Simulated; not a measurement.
# BAsH₂ (triplet): PBE, BLYP, r2SCAN, B97M-V, PBE0, B3LYP over vertical spin and charge gaps, def2-QZVPP

How well do these functionals follow the top wave-function level for BAsH₂ (triplet) over vertical spin and charge gaps?

The runs use an electronic-structure code, Gaussian basis; def2-QZVPP, all electrons in the functionals.

The runs, in order: PBE, BLYP, r2SCAN, B97M-V, PBE0, B3LYP, at charge 0, triplet; charge 0, singlet; charge 0, quintet; charge 1, doublet; charge 1, quartet.

10 further runs of the same task are left out: 10 set aside as unsound or not needed.

### 1 The geometry

The geometry is a PBE0/def2-TZVP stationary point (not a proven minimum). No spin-orbit coupling is included. The filled d shell of As may be among the frozen orbitals whatever the setting's name suggests; the logs give the count.

4 atoms, charge 0, spin multiplicity 3.

Atoms are counted from 1 here; the program's logs count them from 0.

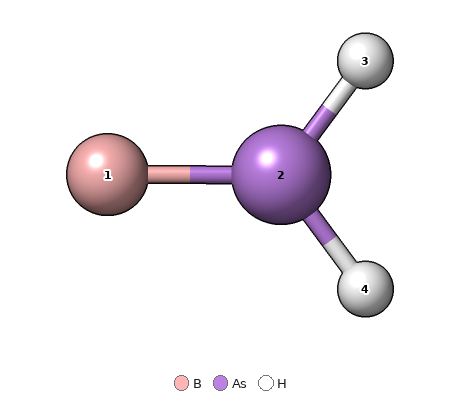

The structure; boron pink, arsenic purple, hydrogen white; atoms are numbered from 1 in the order of the file.

No dispersion term is added; B97M-V holds VV10 nonlocal correlation. B3LYP takes the VWN-RPA correlation.

The geometry shown and the zero of energy belong to the point charge 0, triplet. The yardstick, RCCSD(T), and other wave-function levels (R restricted, U unrestricted, valence and pair active spaces) come from earlier runs.

### 2 PBE, charge 0, triplet

Contents of in.yaml:

```yaml
crystal:
  periodic: [false, false, false]
  atoms:
    - {symbol: B, position_ang: [0.000000, 0.000000, 1.622559]}
    - {symbol: As, position_ang: [0.000000, 0.000000, -0.204743]}
    - {symbol: H, position_ang: [0.000000, 1.204953, -1.092243]}
    - {symbol: H, position_ang: [0.000000, -1.204953, -1.092243]}
basis:
  gaussian: {orbitals: "def2-QZVPP.json"}
magnetization: {spin_polarized: true, initial_magnetization: 2}
hamiltonian: {xc: {name: PBE}}
output: {orbitals: {seedname: orbitals}}
```

On the command line:

```sh
> dft run in.yaml --threads 1 --pin off --events-out ev --progress --plain --max-ram 2393MiB
```

Standard output (excerpt; [...] marks lines left out):

```text
Functional definition: PBE
  name "PBE"
  cite "Perdew, Burke & Ernzerhof, Phys. Rev. Lett. 77, 3865 (1996) doi:10.1103/PhysRevLett.77.3865"
  parent pbe
[...]
812 factors; their error is unknown
[...]
mean field -61536.23626326 eV, -2261.4149719159 hartree, gradient 1.2e-5 eV, S^2 2.030738; 0 other end points of the search recorded, 0 dependent functions left out
reference -61536.23630451 eV, -2261.4149734316 hartree; 21, 19 occupied and 185, 187 virtual orbitals, 812 factors
Total energy: -61536.23630451 eV, -2261.4149734316 hartree
```

It took 5.5 s on 1 thread of Arm Neoverse V1, shared host.

From the report: ⟨S²⟩ of the determinant 2.031 (pure triplet: 2.00).

### 3 PBE, charge 0, singlet

in.yaml, as its differences from that of step 2:

```diff
@@ -9,3 +9,3 @@
   gaussian: {orbitals: "def2-QZVPP.json"}
-magnetization: {spin_polarized: true, initial_magnetization: 2}
+magnetization: {spin_polarized: true, initial_magnetization: 0}
 hamiltonian: {xc: {name: PBE}}
```

Same command.

Standard output (excerpt; [...] marks lines left out):

```text
Functional definition: PBE
  name "PBE"
  cite "Perdew, Burke & Ernzerhof, Phys. Rev. Lett. 77, 3865 (1996) doi:10.1103/PhysRevLett.77.3865"
  parent pbe
[...]
812 factors; their error is unknown
[...]
mean field -61536.66564877 eV, -2261.4307515421 hartree, gradient 1.9e-5 eV, S^2 0.417214; 7 other end points of the search recorded, 0 dependent functions left out
reference -61536.66568783 eV, -2261.4307529775 hartree; 20, 20 occupied and 186, 186 virtual orbitals, 812 factors
Total energy: -61536.66568783 eV, -2261.4307529775 hartree
```

Run time: 20 s. Hardware: 1 thread of Arm Neoverse V1, shared host; peak memory 0.4 GiB.

From the report: ⟨S²⟩ of the determinant 0.417 (pure singlet: 0.00).

From charge 0, triplet: -41.4 kJ/mol.

### 4 PBE, charge 0, quintet

in.yaml, as its differences from that of step 3:

```diff
@@ -9,3 +9,3 @@
   gaussian: {orbitals: "def2-QZVPP.json"}
-magnetization: {spin_polarized: true, initial_magnetization: 0}
+magnetization: {spin_polarized: true, initial_magnetization: 4}
 hamiltonian: {xc: {name: PBE}}
```

Same command.

Standard output (excerpt; [...] marks lines left out):

```text
Functional definition: PBE
  name "PBE"
  cite "Perdew, Burke & Ernzerhof, Phys. Rev. Lett. 77, 3865 (1996) doi:10.1103/PhysRevLett.77.3865"
  parent pbe
[...]
812 factors; their error is unknown
[...]
mean field -61533.25259558 eV, -2261.3053241510 hartree, gradient 3.7e-5 eV, S^2 6.003126; 3 other end points of the search recorded, 0 dependent functions left out
reference -61533.25263955 eV, -2261.3053257669 hartree; 22, 18 occupied and 184, 188 virtual orbitals, 812 factors
Total energy: -61533.25263955 eV, -2261.3053257669 hartree
```

Wall time 11 s (1 thread of Arm Neoverse V1, shared host); peak memory 0.39 GiB.

From the report: ⟨S²⟩ of the determinant 6.003 (pure quintet: 6.00).

From charge 0, triplet: +287.9 kJ/mol.

### 5 PBE, charge 1, doublet

in.yaml, as its differences from that of step 4:

```diff
@@ -9,3 +9,4 @@
   gaussian: {orbitals: "def2-QZVPP.json"}
-magnetization: {spin_polarized: true, initial_magnetization: 4}
+total_charge: 1
+magnetization: {spin_polarized: true, initial_magnetization: 1}
 hamiltonian: {xc: {name: PBE}}
```

Same command.

Standard output (excerpt; [...] marks lines left out):

```text
Functional definition: PBE
  name "PBE"
  cite "Perdew, Burke & Ernzerhof, Phys. Rev. Lett. 77, 3865 (1996) doi:10.1103/PhysRevLett.77.3865"
  parent pbe
[...]
812 factors; their error is unknown
[...]
mean field -61528.21024578 eV, -2261.1200212136 hartree, gradient 6.3e-5 eV, S^2 0.776741; 10 other end points of the search recorded, 0 dependent functions left out
reference -61528.21028683 eV, -2261.1200227221 hartree; 20, 19 occupied and 186, 187 virtual orbitals, 812 factors
Total energy: -61528.21028683 eV, -2261.1200227221 hartree
```

Wall time 21 s (1 thread of Arm Neoverse V1, shared host); peak memory 0.4 GiB.

From the report: ⟨S²⟩ of the determinant 0.777 (pure doublet: 0.75).

From charge 0, triplet: +774.4 kJ/mol.

### 6 PBE, charge 1, quartet

in.yaml, as its differences from that of step 5:

```diff
@@ -10,3 +10,3 @@
 total_charge: 1
-magnetization: {spin_polarized: true, initial_magnetization: 1}
+magnetization: {spin_polarized: true, initial_magnetization: 3}
 hamiltonian: {xc: {name: PBE}}
```

The command is unchanged.

Standard output (excerpt; [...] marks lines left out):

```text
Functional definition: PBE
  name "PBE"
  cite "Perdew, Burke & Ernzerhof, Phys. Rev. Lett. 77, 3865 (1996) doi:10.1103/PhysRevLett.77.3865"
  parent pbe
[...]
812 factors; their error is unknown
[...]
mean field -61527.02828426 eV, -2261.0765849289 hartree, gradient 9.4e-6 eV, S^2 3.751739; 0 other end points of the search recorded, 0 dependent functions left out
reference -61527.02833130 eV, -2261.0765866576 hartree; 21, 18 occupied and 185, 188 virtual orbitals, 812 factors
Total energy: -61527.02833130 eV, -2261.0765866576 hartree
```

It took 5.5 s on 1 thread of Arm Neoverse V1, shared host.

From the report: ⟨S²⟩ of the determinant 3.752 (pure quartet: 3.75).

From charge 0, triplet: +888.4 kJ/mol.

### 7 BLYP, charge 0, triplet

in.yaml, as its differences from that of step 6:

```diff
@@ -9,5 +9,3 @@
   gaussian: {orbitals: "def2-QZVPP.json"}
-total_charge: 1
-magnetization: {spin_polarized: true, initial_magnetization: 3}
-hamiltonian: {xc: {name: PBE}}
-output: {orbitals: {seedname: orbitals}}
+magnetization: {spin_polarized: true, initial_magnetization: 2}
+hamiltonian: {xc: {name: BLYP}}
```

The command is unchanged.

Standard output (excerpt; [...] marks lines left out):

```text
Functional definition: BLYP
  name "BLYP"
  cite "Becke, Phys. Rev. A 38, 3098 (1988) doi:10.1103/PhysRevA.38.3098"
  cite "Lee, Yang & Parr, Phys. Rev. B 37, 785 (1988) doi:10.1103/PhysRevB.37.785"
[...]
812 factors; their error is unknown
[...]
mean field -61547.42713945 eV, -2261.8262290304 hartree, gradient 2.0e-5 eV, S^2 2.015576; 3 other end points of the search recorded, 0 dependent functions left out
reference -61547.42742850 eV, -2261.8262396527 hartree; 21, 19 occupied and 185, 187 virtual orbitals, 812 factors
Total energy: -61547.42742850 eV, -2261.8262396527 hartree
```

Run time: 12 s. Hardware: 1 thread of Arm Neoverse V1, shared host; peak memory 0.38 GiB.

From the report: ⟨S²⟩ of the determinant 2.016 (pure triplet: 2.00).

### 8 BLYP, charge 0, singlet

in.yaml, as its differences from that of step 7:

```diff
@@ -9,3 +9,3 @@
   gaussian: {orbitals: "def2-QZVPP.json"}
-magnetization: {spin_polarized: true, initial_magnetization: 2}
+magnetization: {spin_polarized: true, initial_magnetization: 0}
 hamiltonian: {xc: {name: BLYP}}
```

Launched as before.

Standard output (excerpt; [...] marks lines left out):

```text
Functional definition: BLYP
  name "BLYP"
  cite "Becke, Phys. Rev. A 38, 3098 (1988) doi:10.1103/PhysRevA.38.3098"
  cite "Lee, Yang & Parr, Phys. Rev. B 37, 785 (1988) doi:10.1103/PhysRevB.37.785"
[...]
812 factors; their error is unknown
[...]
mean field -61548.04720751 eV, -2261.8490161110 hartree, gradient 2.5e-5 eV, S^2 0.286155; 7 other end points of the search recorded, 0 dependent functions left out
reference -61548.04749927 eV, -2261.8490268332 hartree; 20, 20 occupied and 186, 186 virtual orbitals, 812 factors
Total energy: -61548.04749927 eV, -2261.8490268332 hartree
```

Run time: 23 s. Hardware: 1 thread of Arm Neoverse V1, shared host; peak memory 0.4 GiB.

From the report: ⟨S²⟩ of the determinant 0.286 (pure singlet: 0.00).

From charge 0, triplet: -59.8 kJ/mol.

### 9 BLYP, charge 0, quintet

in.yaml, as its differences from that of step 8:

```diff
@@ -9,3 +9,3 @@
   gaussian: {orbitals: "def2-QZVPP.json"}
-magnetization: {spin_polarized: true, initial_magnetization: 0}
+magnetization: {spin_polarized: true, initial_magnetization: 4}
 hamiltonian: {xc: {name: BLYP}}
```

The command is unchanged.

Standard output (excerpt; [...] marks lines left out):

```text
Functional definition: BLYP
  name "BLYP"
  cite "Becke, Phys. Rev. A 38, 3098 (1988) doi:10.1103/PhysRevA.38.3098"
  cite "Lee, Yang & Parr, Phys. Rev. B 37, 785 (1988) doi:10.1103/PhysRevB.37.785"
[...]
812 factors; their error is unknown
[...]
mean field -61544.22529172 eV, -2261.7085632966 hartree, gradient 4.4e-5 eV, S^2 6.002186; 3 other end points of the search recorded, 0 dependent functions left out
reference -61544.22558583 eV, -2261.7085741050 hartree; 22, 18 occupied and 184, 188 virtual orbitals, 812 factors
Total energy: -61544.22558583 eV, -2261.7085741050 hartree
```

Run time: 12 s. Hardware: 1 thread of Arm Neoverse V1, shared host; peak memory 0.38 GiB.

From the report: ⟨S²⟩ of the determinant 6.002 (pure quintet: 6.00).

From charge 0, triplet: +308.9 kJ/mol.

### 10 BLYP, charge 1, doublet

in.yaml, as its differences from that of step 9:

```diff
@@ -9,3 +9,4 @@
   gaussian: {orbitals: "def2-QZVPP.json"}
-magnetization: {spin_polarized: true, initial_magnetization: 4}
+total_charge: 1
+magnetization: {spin_polarized: true, initial_magnetization: 1}
 hamiltonian: {xc: {name: BLYP}}
```

Launched as before.

Standard output (excerpt; [...] marks lines left out):

```text
Functional definition: BLYP
  name "BLYP"
  cite "Becke, Phys. Rev. A 38, 3098 (1988) doi:10.1103/PhysRevA.38.3098"
  cite "Lee, Yang & Parr, Phys. Rev. B 37, 785 (1988) doi:10.1103/PhysRevB.37.785"
[...]
812 factors; their error is unknown
[...]
mean field -61539.66007128 eV, -2261.5407945397 hartree, gradient 3.5e-5 eV, S^2 0.766006; 7 other end points of the search recorded, 0 dependent functions left out
reference -61539.66035994 eV, -2261.5408051478 hartree; 20, 19 occupied and 186, 187 virtual orbitals, 812 factors
Total energy: -61539.66035994 eV, -2261.5408051478 hartree
```

Run time: 23 s. Hardware: 1 thread of Arm Neoverse V1, shared host; peak memory 0.39 GiB.

From the report: ⟨S²⟩ of the determinant 0.766 (pure doublet: 0.75).

From charge 0, triplet: +749.4 kJ/mol.

### 11 BLYP, charge 1, quartet

in.yaml, as its differences from that of step 10:

```diff
@@ -10,3 +10,3 @@
 total_charge: 1
-magnetization: {spin_polarized: true, initial_magnetization: 1}
+magnetization: {spin_polarized: true, initial_magnetization: 3}
 hamiltonian: {xc: {name: BLYP}}
```

The command is unchanged.

Standard output (excerpt; [...] marks lines left out):

```text
Functional definition: BLYP
  name "BLYP"
  cite "Becke, Phys. Rev. A 38, 3098 (1988) doi:10.1103/PhysRevA.38.3098"
  cite "Lee, Yang & Parr, Phys. Rev. B 37, 785 (1988) doi:10.1103/PhysRevB.37.785"
[...]
812 factors; their error is unknown
[...]
mean field -61538.30733614 eV, -2261.4910824403 hartree, gradient 1.3e-5 eV, S^2 3.751369; 0 other end points of the search recorded, 0 dependent functions left out
reference -61538.30763564 eV, -2261.4910934468 hartree; 21, 18 occupied and 185, 188 virtual orbitals, 812 factors
Total energy: -61538.30763564 eV, -2261.4910934468 hartree
```

Wall time 6.5 s (1 thread of Arm Neoverse V1, shared host).

From the report: ⟨S²⟩ of the determinant 3.751 (pure quartet: 3.75).

From charge 0, triplet: +879.9 kJ/mol.

### 12 r2SCAN, charge 0, triplet

in.yaml, as its differences from that of step 11:

```diff
@@ -9,4 +9,3 @@
   gaussian: {orbitals: "def2-QZVPP.json"}
-total_charge: 1
-magnetization: {spin_polarized: true, initial_magnetization: 3}
-hamiltonian: {xc: {name: BLYP}}
+magnetization: {spin_polarized: true, initial_magnetization: 2}
+hamiltonian: {xc: {name: r2SCAN}}
```

Launched as before.

Standard output (excerpt; [...] marks lines left out):

```text
Functional definition: r2SCAN
  name "r2SCAN"
  cite "Furness, Kaplan, Ning, Perdew & Sun, J. Phys. Chem. Lett. 11, 8208 (2020) doi:10.1021/acs.jpclett.0c02405"
  cite "Furness, Kaplan, Ning, Perdew & Sun, J. Phys. Chem. Lett. 11, 9248 (2020) doi:10.1021/acs.jpclett.0c03077"
  parent r2scan
[...]
812 factors; their error is unknown
[...]
mean field -61546.01164875 eV, -2261.7742107065 hartree, gradient 5.0e-5 eV, S^2 2.044897; 0 other end points of the search recorded, 0 dependent functions left out
reference -61546.01166614 eV, -2261.7742113455 hartree; 21, 19 occupied and 185, 187 virtual orbitals, 812 factors
Total energy: -61546.01166614 eV, -2261.7742113455 hartree
```

Wall time 14 s (1 thread of Arm Neoverse V1, shared host); peak memory 0.41 GiB.

From the report: ⟨S²⟩ of the determinant 2.045 (pure triplet: 2.00).

### 13 r2SCAN, charge 0, singlet

in.yaml, as its differences from that of step 12:

```diff
@@ -9,3 +9,3 @@
   gaussian: {orbitals: "def2-QZVPP.json"}
-magnetization: {spin_polarized: true, initial_magnetization: 2}
+magnetization: {spin_polarized: true, initial_magnetization: 0}
 hamiltonian: {xc: {name: r2SCAN}}
```

Same command.

Standard output (excerpt; [...] marks lines left out):

```text
Functional definition: r2SCAN
  name "r2SCAN"
  cite "Furness, Kaplan, Ning, Perdew & Sun, J. Phys. Chem. Lett. 11, 8208 (2020) doi:10.1021/acs.jpclett.0c02405"
  cite "Furness, Kaplan, Ning, Perdew & Sun, J. Phys. Chem. Lett. 11, 9248 (2020) doi:10.1021/acs.jpclett.0c03077"
  parent r2scan
[...]
812 factors; their error is unknown
[...]
mean field -61546.28327712 eV, -2261.7841928649 hartree, gradient 4.9e-5 eV, S^2 0.599033; 4 other end points of the search recorded, 0 dependent functions left out
reference -61546.28329313 eV, -2261.7841934534 hartree; 20, 20 occupied and 186, 186 virtual orbitals, 812 factors
Total energy: -61546.28329313 eV, -2261.7841934534 hartree
```

Wall time 42 s (1 thread of Arm Neoverse V1, shared host); peak memory 0.44 GiB.

From the report: ⟨S²⟩ of the determinant 0.599 (pure singlet: 0.00). The determinant is far from a pure spin state, so its energy mixes those of several spin states (harmless only where they are near-degenerate, as at dissociation).

From charge 0, triplet: -26.2 kJ/mol.

### 14 r2SCAN, charge 0, quintet

in.yaml, as its differences from that of step 13:

```diff
@@ -9,3 +9,3 @@
   gaussian: {orbitals: "def2-QZVPP.json"}
-magnetization: {spin_polarized: true, initial_magnetization: 0}
+magnetization: {spin_polarized: true, initial_magnetization: 4}
 hamiltonian: {xc: {name: r2SCAN}}
```

Same command.

Standard output (excerpt; [...] marks lines left out):

```text
Functional definition: r2SCAN
  name "r2SCAN"
  cite "Furness, Kaplan, Ning, Perdew & Sun, J. Phys. Chem. Lett. 11, 8208 (2020) doi:10.1021/acs.jpclett.0c02405"
  cite "Furness, Kaplan, Ning, Perdew & Sun, J. Phys. Chem. Lett. 11, 9248 (2020) doi:10.1021/acs.jpclett.0c03077"
  parent r2scan
[...]
812 factors; their error is unknown
[...]
mean field -61543.16478004 eV, -2261.6695902110 hartree, gradient 3.9e-5 eV, S^2 6.006497; 3 other end points of the search recorded, 0 dependent functions left out
reference -61543.16479812 eV, -2261.6695908757 hartree; 22, 18 occupied and 184, 188 virtual orbitals, 812 factors
Total energy: -61543.16479812 eV, -2261.6695908757 hartree
```

Run time: 25 s. Hardware: 1 thread of Arm Neoverse V1, shared host; peak memory 0.44 GiB.

From the report: ⟨S²⟩ of the determinant 6.006 (pure quintet: 6.00).

From charge 0, triplet: +274.7 kJ/mol.

### 15 r2SCAN, charge 1, doublet

in.yaml, as its differences from that of step 14:

```diff
@@ -9,3 +9,4 @@
   gaussian: {orbitals: "def2-QZVPP.json"}
-magnetization: {spin_polarized: true, initial_magnetization: 4}
+total_charge: 1
+magnetization: {spin_polarized: true, initial_magnetization: 1}
 hamiltonian: {xc: {name: r2SCAN}}
```

Launched as before.

Standard output (excerpt; [...] marks lines left out):

```text
Functional definition: r2SCAN
  name "r2SCAN"
  cite "Furness, Kaplan, Ning, Perdew & Sun, J. Phys. Chem. Lett. 11, 8208 (2020) doi:10.1021/acs.jpclett.0c02405"
  cite "Furness, Kaplan, Ning, Perdew & Sun, J. Phys. Chem. Lett. 11, 9248 (2020) doi:10.1021/acs.jpclett.0c03077"
  parent r2scan
[...]
812 factors; their error is unknown
[...]
mean field -61537.83579729 eV, -2261.4737537071 hartree, gradient 6.2e-6 eV, S^2 0.819788; 1 other end points of the search recorded, 0 dependent functions left out
reference -61537.83581244 eV, -2261.4737542639 hartree; 20, 19 occupied and 186, 187 virtual orbitals, 812 factors
Total energy: -61537.83581244 eV, -2261.4737542639 hartree
```

It took 18 s on 1 thread of Arm Neoverse V1, shared host; peak memory 0.42 GiB.

From the report: ⟨S²⟩ of the determinant 0.820 (pure doublet: 0.75).

From charge 0, triplet: +788.8 kJ/mol.

### 16 r2SCAN, charge 1, quartet

in.yaml, as its differences from that of step 15:

```diff
@@ -10,3 +10,3 @@
 total_charge: 1
-magnetization: {spin_polarized: true, initial_magnetization: 1}
+magnetization: {spin_polarized: true, initial_magnetization: 3}
 hamiltonian: {xc: {name: r2SCAN}}
```

The command is unchanged.

Standard output (excerpt; [...] marks lines left out):

```text
Functional definition: r2SCAN
  name "r2SCAN"
  cite "Furness, Kaplan, Ning, Perdew & Sun, J. Phys. Chem. Lett. 11, 8208 (2020) doi:10.1021/acs.jpclett.0c02405"
  cite "Furness, Kaplan, Ning, Perdew & Sun, J. Phys. Chem. Lett. 11, 9248 (2020) doi:10.1021/acs.jpclett.0c03077"
  parent r2scan
[...]
812 factors; their error is unknown
[...]
mean field -61536.84448010 eV, -2261.4373234722 hartree, gradient 2.5e-5 eV, S^2 3.754024; 0 other end points of the search recorded, 0 dependent functions left out
reference -61536.84449683 eV, -2261.4373240871 hartree; 21, 18 occupied and 185, 188 virtual orbitals, 812 factors
Total energy: -61536.84449683 eV, -2261.4373240871 hartree
```

It took 12 s on 1 thread of Arm Neoverse V1, shared host; peak memory 0.27 GiB.

From the report: ⟨S²⟩ of the determinant 3.754 (pure quartet: 3.75).

From charge 0, triplet: +884.5 kJ/mol.

### 17 B97M-V, charge 0, triplet

in.yaml, as its differences from that of step 16:

```diff
@@ -9,4 +9,3 @@
   gaussian: {orbitals: "def2-QZVPP.json"}
-total_charge: 1
-magnetization: {spin_polarized: true, initial_magnetization: 3}
-hamiltonian: {xc: {name: r2SCAN}}
+magnetization: {spin_polarized: true, initial_magnetization: 2}
+hamiltonian: {xc: {name: B97M-V}}
```

The command is unchanged.

Standard output (excerpt; [...] marks lines left out):

```text
Functional definition: B97M-V
  name "B97M-V"
  cite "Mardirossian & Head-Gordon, J. Chem. Phys. 142, 074111 (2015) doi:10.1063/1.4907719"
  cite "Becke, J. Chem. Phys. 107, 8554 (1997) doi:10.1063/1.475007"
  cite "Vydrov & Van Voorhis, J. Chem. Phys. 133, 244103 (2010) doi:10.1063/1.3521275"
  # Of w^i u^j: cxij and so on, Table III.
[...]
  gx(w, u) = cx00 + cx01*u + cx02*u^2 + (cx10 + cx11*u)*w
[...]
  gos(w, u) = cos00 + cos01*u + cos03*u^3 + cos10*w + cos32*w^3*u^2
[...]
      + integral(e_c_pw_mod_opposite_spin*gos(b97_w_opposite, b97_u_opposite)) + vv10(b, c)
812 factors; their error is unknown
[...]
mean field -61535.54783165 eV, -2261.3896725208 hartree, gradient 4.6e-5 eV, S^2 2.047845; 3 other end points of the search recorded, 0 dependent functions left out
reference -61535.54789216 eV, -2261.3896747444 hartree; 21, 19 occupied and 185, 187 virtual orbitals, 812 factors
Total energy: -61535.54789216 eV, -2261.3896747444 hartree
```

Wall time 41 s (1 thread of Arm Neoverse V1, shared host); peak memory 0.5 GiB.

From the report: ⟨S²⟩ of the determinant 2.048 (pure triplet: 2.00).

### 18 B97M-V, charge 0, singlet

in.yaml, as its differences from that of step 17:

```diff
@@ -9,3 +9,3 @@
   gaussian: {orbitals: "def2-QZVPP.json"}
-magnetization: {spin_polarized: true, initial_magnetization: 2}
+magnetization: {spin_polarized: true, initial_magnetization: 0}
 hamiltonian: {xc: {name: B97M-V}}
```

Same command.

Standard output (excerpt; [...] marks lines left out):

```text
Functional definition: B97M-V
  name "B97M-V"
  cite "Mardirossian & Head-Gordon, J. Chem. Phys. 142, 074111 (2015) doi:10.1063/1.4907719"
  cite "Becke, J. Chem. Phys. 107, 8554 (1997) doi:10.1063/1.475007"
  cite "Vydrov & Van Voorhis, J. Chem. Phys. 133, 244103 (2010) doi:10.1063/1.3521275"
  # Of w^i u^j: cxij and so on, Table III.
[...]
  gx(w, u) = cx00 + cx01*u + cx02*u^2 + (cx10 + cx11*u)*w
[...]
  gos(w, u) = cos00 + cos01*u + cos03*u^3 + cos10*w + cos32*w^3*u^2
[...]
      + integral(e_c_pw_mod_opposite_spin*gos(b97_w_opposite, b97_u_opposite)) + vv10(b, c)
812 factors; their error is unknown
[...]
mean field -61536.04287809 eV, -2261.4078651419 hartree, gradient 1.5e-5 eV, S^2 0.243959; 6 other end points of the search recorded, 0 dependent functions left out
reference -61536.04293364 eV, -2261.4078671831 hartree; 20, 20 occupied and 186, 186 virtual orbitals, 812 factors
Total energy: -61536.04293364 eV, -2261.4078671831 hartree
```

Wall time 72 s (1 thread of Arm Neoverse V1, shared host); peak memory 0.51 GiB.

From the report: ⟨S²⟩ of the determinant 0.244 (pure singlet: 0.00).

From charge 0, triplet: -47.8 kJ/mol.

[end of part 1 of 2]
